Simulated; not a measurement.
## CaLa: single-point calculation

The run: single-point calculation of CaLa (2 atoms in the cell). Method and program: DFT LDA, scalar-relativistic, plane waves, PAW, no spin polarisation.

The structure derives from a Materials Project entry. Figures and captions count atoms from 1; the log counts them from 0 in places.

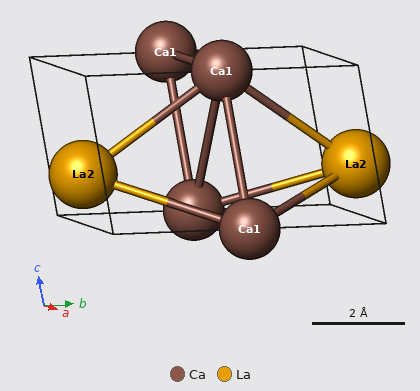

*The structure (ball-and-stick view of the cell of the calculation, set on other vectors, seen slightly off an axis; atoms are numbered from 1 in the order of the input).*

**The input**
```yaml
crystal:
  lattice:
    - [3.7769597323, 0.0, 0.0]
    - [-1.8884798662, 3.2709430773, 0.0]
    - [0.0, 0.0, 6.299964]
  atoms:
    - { symbol: Ca, position: [0.0, 0.0, 0.5] }
    - { symbol: La, position: [0.7063811522, 0.33333333, 0.0] }
basis:
  ecutwfc: 420
  fft_grid_basis: typed
kpoints:
  mp_grid: { grid: [12, 12, 6] }
hamiltonian:
  xc: lda
  pseudopotentials: { kind: paw }
scf:
  occupations: { method: gaussian, width: 0.05 }
output:
  forces: true
  stress: true
  eigenvalues: true
  bader: true
  write_density: true
  volumetric_format: npy
```

Run on 1 thread of Arm Neoverse N1, 98 GiB of memory available, shared host.

Command:
```bash
dft run input.yaml --threads 1 --pin off --max-ram 2560MiB --backend cpu --events-out ev --progress --plain --runs-dir out
```

**What the program printed**
```
Engine: dft, aarch64-unknown-linux-gnu
Pseudopotentials: kind: paw
Pseudopotential: Ca, paw, valence charge 10, recommended cutoff 420 eV (normal), Ca.paw
Pseudopotential: La, paw, valence charge 11, recommended cutoff 420 eV (normal), La.paw
Functional definition: SPW92
  exchange = slater_x
  correlation = pw_c
Crystal: 2 atoms, lattice volume = 77.831 Å³
Basis set: ecut = 420 eV, 1521 PW (Γ)
Bands: 15, of which v1, the nominal top of the filled ones, is band 11 counted from 1 (10 counted from 0)
Symmetry: 2 space group operations
Space group: Pm (ITA 6), of the structure as read, at distance tolerance 4.3e-5 Å
k-points: 296 of 864 (time reversal used)
Non-local potential: Ca, projectors of the file, l = 0: 3, l = 1: 2, l = 2: 2
Non-local potential: La, projectors of the file, l = 0: 3, l = 1: 2, l = 2: 2, l = 3: 3
PAW form: soft (Blöchl's): semilocal exchange-correlation on the pseudo side does not see the compensation charge
PAW frozen core: Ca, regenerated for the run's functional, and the local potential with it (the file was generated under x = pbe(κ = 0.804, μ = 0.2195149727645171), c = pbe(β = 0.06672455060314922))
PAW frozen core: La, regenerated for the run's functional, and the local potential with it (the file was generated under x = pbe(κ = 0.804, μ = 0.2195149727645171), c = pbe(β = 0.06672455060314922))
PAW one-centre angular grid: Ca, 110 points (default); XC on 64 Gauss nodes
PAW one-centre angular grid: La, 590 points (default); XC on 64 Gauss nodes
Initial density: superposition of atomic densities (neutral atoms: chi_scale 0, normalization atom), corrected by the library's trained network
Initial wavefunctions: pseudopotential atomic-orbital guess
Functional: x = slater, c = lda
SCF iter   1: F=—  HF=-7848.523520 eV  |F-HF|=—  |Δ(HF+E_count)|=         —  Δρ=4.89e-3  dr2=4.88e-2  ethr=1.77e-3  ⟨swp⟩=5.6  Hψ=24865  notcnv=0
preconditioner: auto → Kerker (q_TF=auto, 2.193 Å⁻¹)  [metal: Δε(μ)=0.005 eV  Ē_g=1.931 eV  σ=0.050 eV  W_gap=0.06  n_scr=22 (ndim 8)  ℏωp=9.4 eV  f_vac=0.000  D(μ)=3.81/eV (n_scr^D=34)]
SCF iter   2: F=—  HF=-7848.520959 eV  |F-HF|=—  |Δ(HF+E_count)|=   2.56e-3  Δρ=2.25e-3  dr2=4.02e-3  ethr=2.32e-4  ⟨swp⟩=2.9  Hψ=8992  notcnv=0  defer=53
SCF iter   3: F=—  HF=-7848.521119 eV  |F-HF|=—  |Δ(HF+E_count)|=   1.61e-4  Δρ=1.00e-3  dr2=9.38e-4  ethr=1.91e-5  ⟨swp⟩=2.3  Hψ=6654  notcnv=0  defer=53
SCF iter   4: F=—  HF=-7848.521137 eV  |F-HF|=—  |Δ(HF+E_count)|=   1.73e-5  Δρ=1.60e-4  dr2=2.70e-5  ethr=4.47e-6  ⟨swp⟩=2.0  Hψ=5698  notcnv=0  defer=53
SCF iter   5: F=—  HF=-7848.521134 eV  |F-HF|=—  |Δ(HF+E_count)|=   2.92e-6  Δρ=3.98e-5  dr2=1.35e-6  ethr=1.29e-7  ⟨swp⟩=2.0  Hψ=5389  notcnv=0  defer=52
SCF iter   6: F=-7848.521134 eV  HF=-7848.521134 eV  |F-HF|=7.16e-9  |Δ(HF+E_count)|=   5.84e-8  Δρ=1.02e-5  dr2=8.73e-8  ethr=4.76e-10  ⟨swp⟩=8.0  Hψ=28320  notcnv=0
SCF 1 converged in 6 iterations: F = -7848.521134 eV  dr2 = 8.73e-8
  greatest PAW one-centre occupation: 0.996 electrons in one spin orbital (limit 2), on the Ca atom at site 0 (counted from 0), in its partial waves of l = 0
SCF converged after 6 iterations
Free energy (F): -7848.521134 eV
Harris-Foulkes:  -7848.521134 eV  (|F-HF|=7.16e-9)
Internal energy: -7848.516177 eV  (E = F + TS)
E sigma→0 (E₀):  -7848.518655 eV
Entropy (-TS):   -0.004957 eV (-2.478 meV/atom)
Fermi energy:    7.731718 eV
--- Per-component energies (eV) ---
  E_band       = -225.623632
  E_kinetic    = 467.768618
  E_local      = -1182.885345  (includes V_loc(G=0)·N_el)
  E_nonlocal   = 165.308451
  E_hartree    = 385.526600
  E_xc         = -271.591433
  E_vxc        = -314.816033  (∫ρ·V_xc dr)
  E_paw        = -6059.279264  (= ΣΔE_a)
  E_vpaw       = -132.051793  (= ΣTr[D̂ρ^β])
  E_aug_tail   = -0.000005  (compensation charges beyond the density's cutoff)
  E_ewald      = -1353.969680
  E_core_change = 0.605882  (= ΣΔE_core)
  E_smearing   = -0.004957  (= −TS)
  E_closure    = 0.000000  (closes the sum)
  Σ components = -7848.521134   (vs F -7848.521134, Δ=0.00e0)
--- Forces (eV/Å), atoms counted from 1 ---
  atom   1  Ca     0.08667454    -0.00756190     0.00000000
  atom   2  La    -0.08667690     0.00756177     0.00000000
  max |Σ_I F_I| component: 2.36e-6 eV/Å
--- Stress (GPa, compression-positive) ---
       -2.637130      -0.363140       0.000000
       -0.363140      -2.615880       0.000000
        0.000000       0.000000      -2.208653
  P = ⅓ Tr σ = -2.4872 GPa (-24.872 kbar)
--- Band table (eV; the first three rows and the last of 296) ---
  k-point 0: bands = ["-33.4718", "-25.3269", "-14.7269", "-14.6513", "-14.6434", "-8.9860", "-8.4065", "-8.4059", "3.9707", "6.2936", "8.5330", "8.7659", "9.1582", "9.1661", "9.2762"]
  k-point 1: bands = ["-33.4718", "-25.3270", "-14.7253", "-14.6513", "-14.6434", "-8.9917", "-8.4065", "-8.4060", "4.1281", "6.1974", "8.3710", "8.7684", "9.0414", "9.1622", "9.1686"]
  k-point 2: bands = ["-33.4718", "-25.3271", "-14.7221", "-14.6513", "-14.6433", "-9.0032", "-8.4065", "-8.4062", "4.5690", "5.8352", "8.0688", "8.7623", "8.8455", "9.1756", "9.1773"]
  k-point 295: bands = ["-33.4561", "-25.2116", "-14.8123", "-14.6998", "-14.6818", "-9.3779", "-8.8321", "-8.6354", "6.2319", "6.4738", "7.9945", "8.2606", "8.5880", "9.0520", "9.1068"]
--- Bader charges: 2 sites ---
  site symbol  charge [e]  shift [e]
     0     Ca      0.5303     0.0000
     1     La     -0.5303     0.0000
  estimated error of the sums over rays = 4.0e-4 e
```

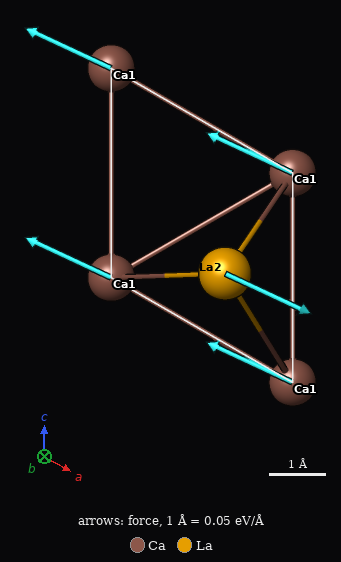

*Forces on the atoms as teal arrows (ball-and-stick view of the cell of the calculation, set on other vectors, along the b axis; atoms are numbered from 1 in the order of the input).*

The largest act on La2 (0.09 eV/Å); Ca1 (0.09 eV/Å). The geometry is not a stationary point of this energy.

**Results in brief**

| quantity | value |
| --- | --- |
| outcome | converged |
| space group (tolerance 0.01 Å) | Pm (6) |
| electrons treated | 21 |
| free energy | −7848.5211 eV |
| Fermi energy | 7.732 eV |
| gap on the k-point mesh | none (metallic) |
| pressure | −2.49 GPa |
| largest force (length of the vector) | 0.087 eV/Å |
| wall time | 72 s |
| peak memory | 0.61 GiB |
